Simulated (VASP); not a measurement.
# Where the states of PbAu₂ lie

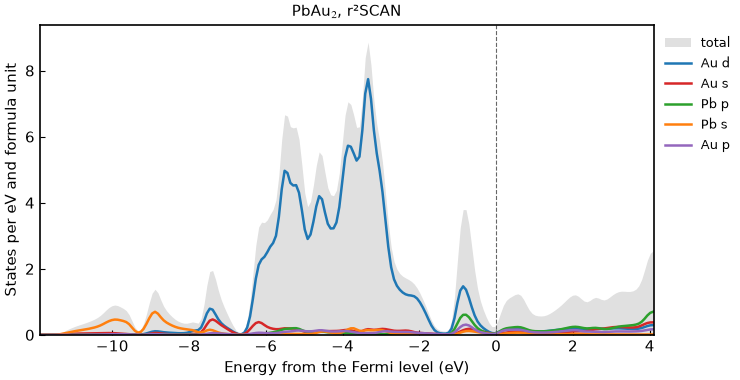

PbAu₂ (space group Fd3̄m, No. 227), a = 8.003 Å. Computed with r²SCAN in VASP (7 × 7 × 7 k-points). The curves are smoothed (Gaussian, σ = 0.1 eV). Projections count the spheres around the atoms, so they don't add up to the total; percentages are shares of the projected part. Zero is the Fermi level.

At the Fermi level lie 0.33 states per eV and formula unit, a mix of Pb p (28 %), Au d (28 %) and Au p (22 %). That is read off the smoothed curve; the run's unsmoothed value, 0.016, hangs more on the mesh. So few states mark a semimetal, or a semiconductor whose gap r²SCAN closes. The highest peak of filled states in the plot, at about −3.3 eV, is almost purely Au d (95 %).

Spin–orbit coupling is left out. It splits the 6p states of Pb by over 1 eV, so the real states there look different. The Au d level splits in two as well. The cell's volume is 3 % above the measured one.

The run (VASP, SCF and DOS, r2SCAN+rVV10, PbAu2, 6 atoms, k-mesh 7×7×7, cutoff 400 eV) took 1.8 min on 4 MPI ranks of Intel Xeon 6975P-C (Granite Rapids), shared host.
